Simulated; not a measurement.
# A hop: V_F in CsHgF₃

An F vacancy in CsHgF₃ (Pm3̄m), in a supercell of 40 atoms with charge +1. A path for an F atom between two relaxed sites was found by the nudged elastic band method with three images, the highest of which climbs to the saddle (PBEsol). Points are images; the line only guides the eye.

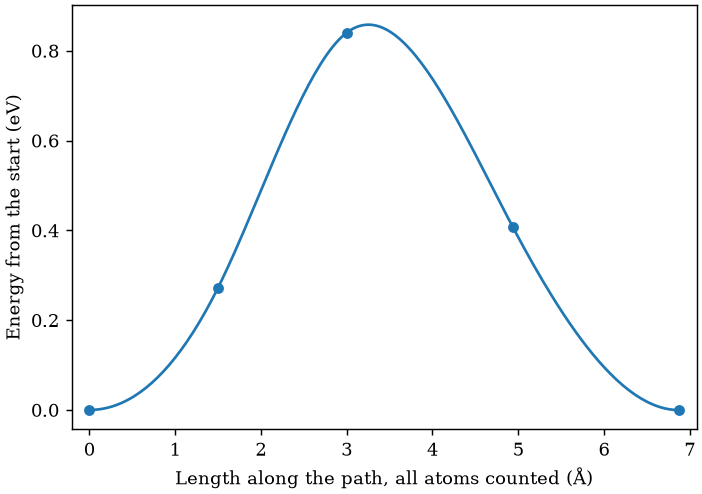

The barrier is 0.84 eV, the same both ways to within 0.01 eV. At the highest image the moving F atom is 2.25 Å from its nearest neighbour, a Hg atom, against 2.12 Å at the start. With an assumed attempt frequency of 10¹³ per second, that means about 5.1 × 10⁷ hops per second at 800 K. No image-charge correction is applied; it largely cancels along a path at fixed charge. The host's structure is taken as given; whether CsHgF₃ has it at room conditions isn't tested.

Unless a measurement is named, the values are calculated.

Cost of the run (nudged elastic band, PBEsol, Cs8Hg8F23, 39 atoms, charge +1, k-mesh 1×1×1, cutoff 420 eV): 3.2 min of wall time on 4 threads of Intel Xeon 6975P-C (Granite Rapids), shared host.
